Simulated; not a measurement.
Cell and atoms:

```
W
1.0
     3.19560    0.00000    0.00000
     0.00000    3.19560    0.00000
     0.00000    0.00000    3.19560
W
2
Direct
  0.00000 0.00000 0.00000
  0.50000 0.50000 0.50000
```

Question: What does this file describe?

Answer: The element is tungsten. Its lattice is body-centred cubic, its space group Im-3m (No. 229). This arrangement goes by the name body-centred cubic (W type). The cell holds two atoms. About every W there are eight W in a cubic arrangement at 2.77 Å. Not all metal-metal contacts are counted. The bonds build a three-dimensional framework.

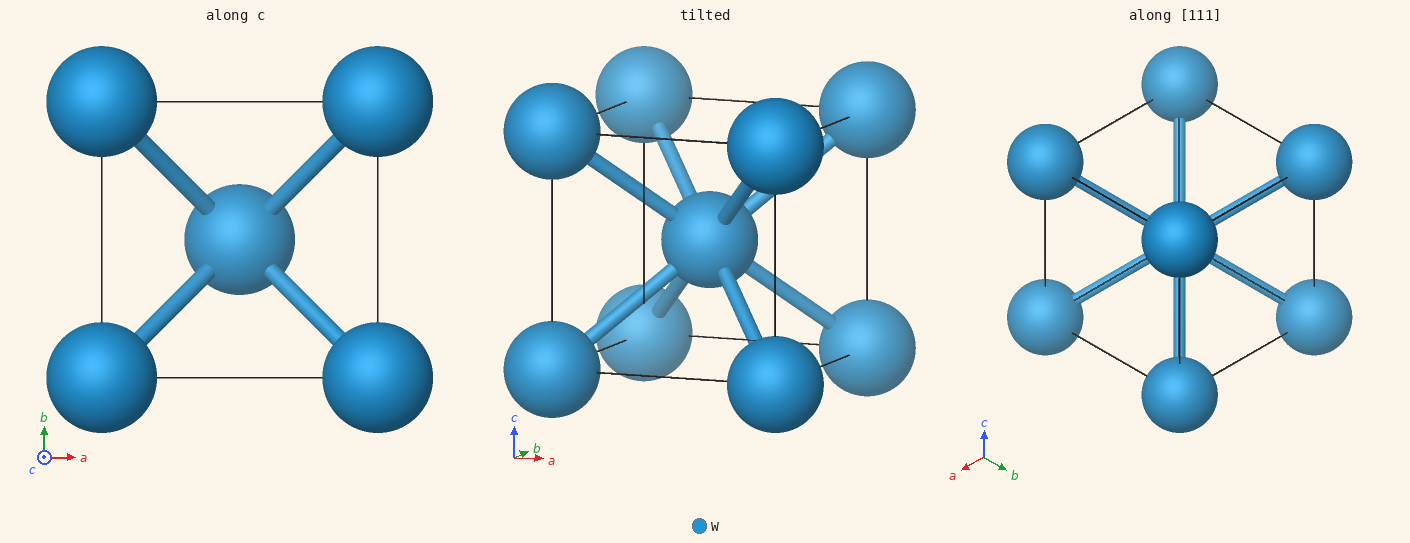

Ball-and-stick drawing of the structure, looking along the c axis, slightly off an axis and along [111]. The outline marks the conventional unit cell. Colours: tungsten blue.

The geometry is that of a measured structure from the Crystallography Open Database, scaled to 102.7 % of the listed volume, without relaxation. A calculation with the program used it as input.

Cost: the run behind this (2 atoms in its input) needed 42 s of wall time on 2 threads (processor not recorded). The program was a development build.
